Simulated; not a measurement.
# Single-point calculation, with input and output: Si$_{16}$H$_{6}$NF$_{4}$ (part 1 of 2)

Si$_{16}$H$_{6}$NF$_{4}$ (slab, 27 atoms in the cell), computed with DFT PBE+D3(BJ), scalar-relativistic, plane waves, PAW, spin-polarised.

The structure derives from an entry of the Crystallography Open Database. It belongs to a series of runs on one base structure; here: the whole at its places in the relaxed adsorbed structure. Figures and captions count atoms from 1; the log counts them from 0 in places.

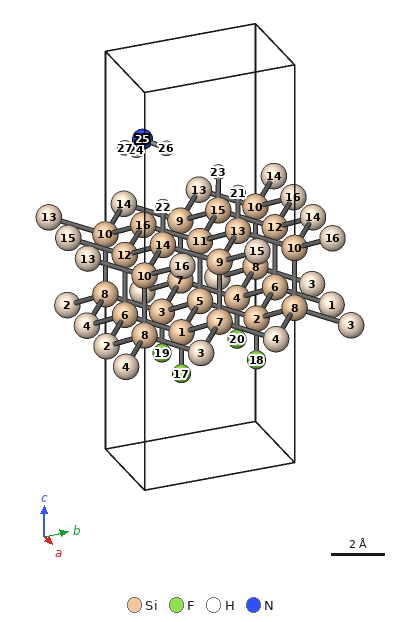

Fig. 1: The structure (ball-and-stick view of the cell of the calculation, with the vacuum cut short, seen slightly off an axis; neighbours outside the cell are drawn fainter; atoms are numbered from 1 in the order of the input).

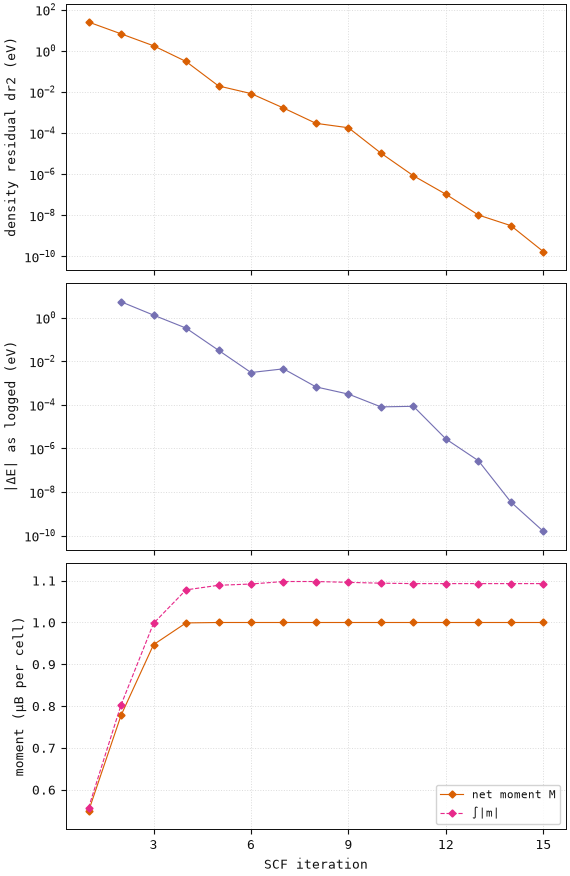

Fig. 2: Convergence of the self-consistent field: density residual dr2, size of the energy change and magnetic moment against the SCF iteration. The residual falls at every step. The net moment goes from 0.5 to 1.0 μB per cell.

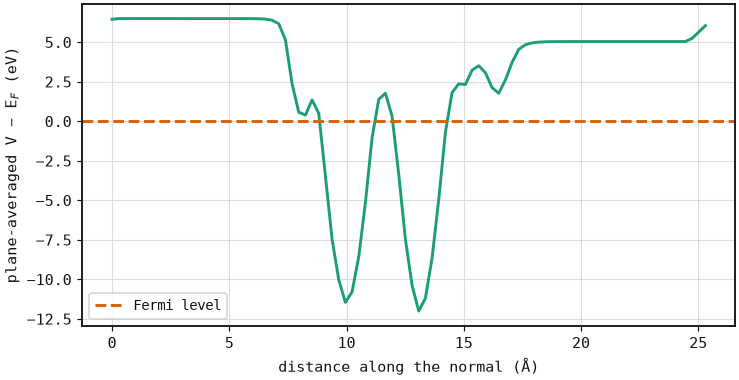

Fig. 3: Plane average of the electrostatic potential energy of an electron across the cell, from the Fermi level. The vacuum level lies 5.03 eV above the Fermi level on the upper side and 6.49 eV on the lower.

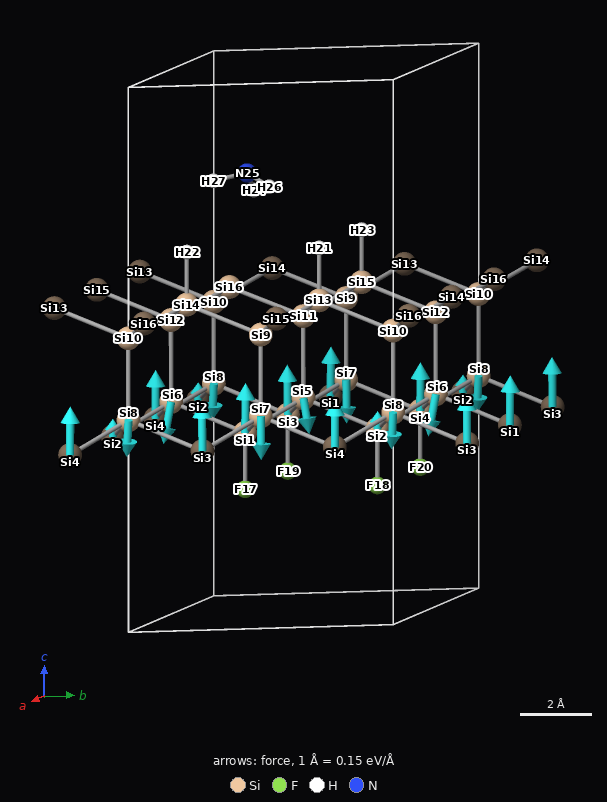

Fig. 4: Forces on the atoms as teal arrows (ball-and-stick view of the cell of the calculation, with the vacuum cut short, seen slightly off an axis; neighbours outside the cell are drawn fainter; atoms are numbered from 1 in the order of the input); the smallest are left out. The largest act on Si1, Si3 (0.22 eV/Å); Si4 (0.21 eV/Å); Si7 (0.19 eV/Å); Si6 (0.18 eV/Å), among others. The geometry is not a stationary point of this energy.

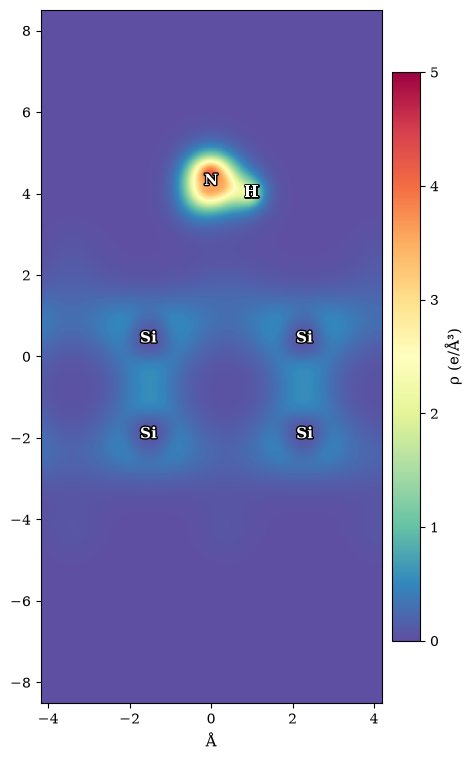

Fig. 5: Valence electron density on the (11̄0) plane of the calculation cell, a cut from vacuum to vacuum. The section cuts through Si, N and H sites. N–H (1.02 Å): ρ at the midpoint is about 2.8 e/Å³, with its minimum of 2.2 e/Å³ about 0.8 Å from N. Si–Si (2.35 Å): the density is about 0.56 e/Å³ at the midpoint, a local maximum along the line. The density dies away to nearly zero in the vacuum. The fields are those of the smooth PAW valence density.

The input that produced these results follows, with the program's output.

Input:
```yaml
crystal:
  lattice:
    - [7.6671877233, 0.0, 0.0]
    - [-3.8335938617, 6.639979344, 0.0]
    - [0.0, 0.0, 25.5909966745]
  atoms:
    - { symbol: Si, position: [0.6666666667, 0.3333333333, 0.376089299] }
    - { symbol: Si, position: [0.6666666667, 0.8333333333, 0.376089299] }
    - { symbol: Si, position: [0.1666666667, 0.3333333333, 0.376089299] }
    - { symbol: Si, position: [0.1666666667, 0.8333333333, 0.376089299] }
    - { symbol: Si, position: [0.5, 0.5, 0.4066675949] }
    - { symbol: Si, position: [0.5, 0.0, 0.4066675949] }
    - { symbol: Si, position: [0.0, 0.5, 0.4066675949] }
    - { symbol: Si, position: [0.0, 0.0, 0.4066675949] }
    - { symbol: Si, position: [-0.0002497768, 0.4998838322, 0.4983524683] }
    - { symbol: Si, position: [-3.83991e-05, -0.0001784776, 0.498505923] }
    - { symbol: Si, position: [0.4997052581, 0.4991654447, 0.4985563053] }
    - { symbol: Si, position: [0.4988597846, -0.001067954, 0.4984527057] }
    - { symbol: Si, position: [0.8332051475, 0.6663758413, 0.5283496268] }
    - { symbol: Si, position: [0.8324497322, 0.1663631398, 0.5279247422] }
    - { symbol: Si, position: [0.3327775785, 0.6656397675, 0.5283384522] }
    - { symbol: Si, position: [0.3329909431, 0.1659850952, 0.5271937279], spin: 0.25 }
    - { symbol: F, position: [0.6666000515, 0.332999352, 0.3128610227] }
    - { symbol: F, position: [0.6668841597, 0.8330571448, 0.3127553816] }
    - { symbol: F, position: [0.1668352886, 0.3333049614, 0.3128628156] }
    - { symbol: F, position: [0.1668362113, 0.833381513, 0.3128606422] }
    - { symbol: H, position: [0.8337699657, 0.6669334175, 0.5871138271] }
    - { symbol: H, position: [0.8319400289, 0.1663520742, 0.5867444725] }
    - { symbol: H, position: [0.3326896104, 0.6658042927, 0.5871115954] }
    - { symbol: H, position: [0.0958506678, 0.1810545605, 0.6259243674] }
    - { symbol: "N", position: [0.2083363768, 0.192749611, 0.6496103012] }
    - { symbol: H, position: [0.3384197039, 0.3179695426, 0.638383296] }
    - { symbol: H, position: [0.2248570333, 0.0708287587, 0.6425209861] }
basis:
  ecutwfc: 420
kpoints:
  mp_grid: { grid: [3, 3, 1] }
hamiltonian:
  xc: pbe
  dispersion: d3bj
scf:
  occupations: { method: gaussian, width: 0.05 }
output:
  forces: true
  eigenvalues: true
  populations: true
  write_density: true
  volumetric_format: npy
magnetization:
  spin_polarized: true
efield:
  axis: 3
  dipole_correction: true
  ramp_width: 0.04
```

Run as:
```bash
dft run input.yaml --threads 4 --pin off --max-ram 10240MiB --backend cpu --events-out ev --progress --plain --runs-dir out
```

What the program printed:
```
Engine: dft, x86_64-unknown-linux-gnu
Pseudopotentials: kind: paw
Pseudopotential: Si, paw, valence charge 4, recommended cutoff 420 eV (normal), Si.paw
Pseudopotential: F, paw, valence charge 7, recommended cutoff 420 eV (normal), F.paw
Pseudopotential: H, paw, valence charge 1, recommended cutoff 420 eV (normal), H.paw
Pseudopotential: N, paw, valence charge 5, recommended cutoff 420 eV (normal), N.paw
Functional definition: PBE
  parameter kappa = 0.804
  parameter beta = 0.06672455060314922
  exchange = pbe_x(kappa = kappa, mu = beta*pi^2/3)
  correlation = pbe_c(beta = beta)
Crystal: 27 atoms, lattice volume = 1302.837 Å³
Basis set: ecut = 420 eV, 25399 PW (Γ), exchange–correlation on 108×108×360 points (8 copies of the dense FFT grid, shifted against one another)
Bands: 79, of which v1, the nominal top of the filled ones, is band 52 counted from 1 (51 counted from 0)
Symmetry: 1 space group operations
k-points: 5 of 9 (time reversal used)
Non-local potential: Si, projectors of the file, l = 0: 2, l = 1: 2, l = 2: 2
Non-local potential: F, projectors of the file, l = 0: 2, l = 1: 2, l = 2: 1
Non-local potential: H, projectors of the file, l = 0: 2, l = 1: 1
Non-local potential: N, projectors of the file, l = 0: 2, l = 1: 2, l = 2: 1
PAW form: soft (Blöchl's): semilocal exchange-correlation on the pseudo side does not see the compensation charge
PAW one-centre angular grid: Si, 110 points (default); XC on 64 Gauss nodes
PAW one-centre angular grid: F, 110 points (default); XC on 64 Gauss nodes
PAW one-centre angular grid: H, 110 points (default); XC on 64 Gauss nodes
PAW one-centre angular grid: N, 110 points (default); XC on 64 Gauss nodes
Starting moments: Σ|m| = 0.25 μB on 1 of 27 sites
Initial wavefunctions: pseudopotential atomic-orbital guess
Functional: x = pbe(κ = 0.804, μ = 0.2195149727645171), c = pbe(β = 0.06672455060314922)
```

Run time: the PBE+D3(BJ) single point behind this (27 atoms in its input) took 35 s (wall time) on 4 threads of Intel Xeon Platinum 8488C (Sapphire Rapids), with a peak memory of 2.8 GiB. The host was shared, so the time is rough. The program was a development build.
